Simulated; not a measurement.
# Optical absorption of TlBr by r²SCAN, PBEsol and PBE

TlBr, cubic, space group Pm3̄m (No. 221), a = 3.980 Å. The same cell was run with r²SCAN, PBEsol and PBE on 8 × 8 × 8 k-points with the bands interpolated in between, from independent transitions between the bands. The plot shows ε₂.

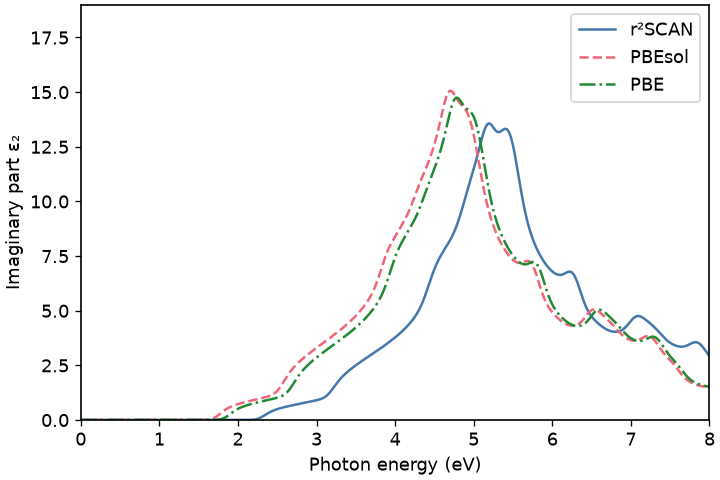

| functional | smallest vertical gap (eV) | ε∞ | one peak of ε₂ (eV) |
| --- | --- | --- | --- |
| r²SCAN | 2.30 | 5.76 | 5.2 |
| PBEsol | 1.74 | 6.85 | 4.7 |
| PBE | 1.86 | 6.58 | 4.8 |

r²SCAN opens the widest vertical gap, 2.30 eV, 0.56 eV more than PBEsol, and has the lowest ε∞. Moved up by 0.55 eV, the curve of PBEsol stays within 12 % of the tallest peak from that of r²SCAN. Excitons are missing, so measured absorption is stronger near its onset. Local fields are left out. These functionals as a rule give too small a gap, while the missing spin–orbit coupling, sizeable for Tl, as a rule widens it.

Unless a measurement is named, the values are calculated.

Measured cost of the runs behind these results (SCF, optical response and bands, TlBr, 2 atoms, k-mesh 6×6×6, dense mesh 8×8×8), all on 4 threads of Intel Xeon at 2.50GHz (Skylake/Cascade Lake), shared host:

| level | cutoff | wall time |
| --- | --- | --- |
| PBEsol | 420 eV | 11 s |
| r2SCAN | 500 eV | 20 s |
| PBE | 420 eV | 10 s |
